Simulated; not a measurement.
# Atomic motion in the optical modes of LiBr

LiBr (space group P6₃mc, No. 186), a = 4.046 Å and c = 6.483 Å. The arrows show how the atoms move in three of the vibrations at the zone centre; half a period later all arrows turn round. Modes computed with LDA by linear response (a plane-wave cutoff of 420 eV and 6 × 6 × 4 k-points), at the computed lattice constants.

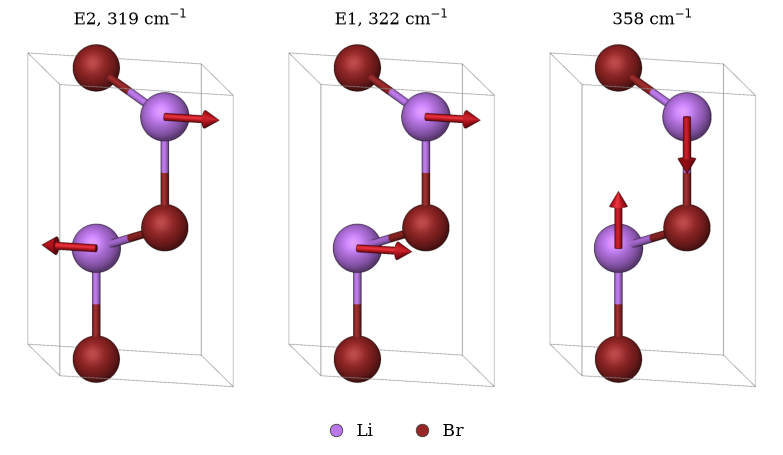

The E2 mode at 319 cm⁻¹ is twofold, so the motion can also point elsewhere; in it Li has 93 % of the kinetic energy. It absorbs no infrared light. The E1 mode at 322 cm⁻¹ is twofold, so the motion can also point elsewhere; in it Li has 92 % of the kinetic energy. It absorbs infrared light. The mode at 358 cm⁻¹: Li has 99 % of the kinetic energy. It absorbs no infrared light. For polar vibrations these are the transverse frequencies; the longitudinal partner, which the crystal's own electric field lifts, lies higher.

This is not the usual form of LiBr, which has the space group Fm3̄m.

Run time: 29 s on 2 threads of Arm Neoverse V2, shared host (DFPT phonons, LDA, LiBr, 4 atoms, k-mesh 6×6×4, cutoff 420 eV).
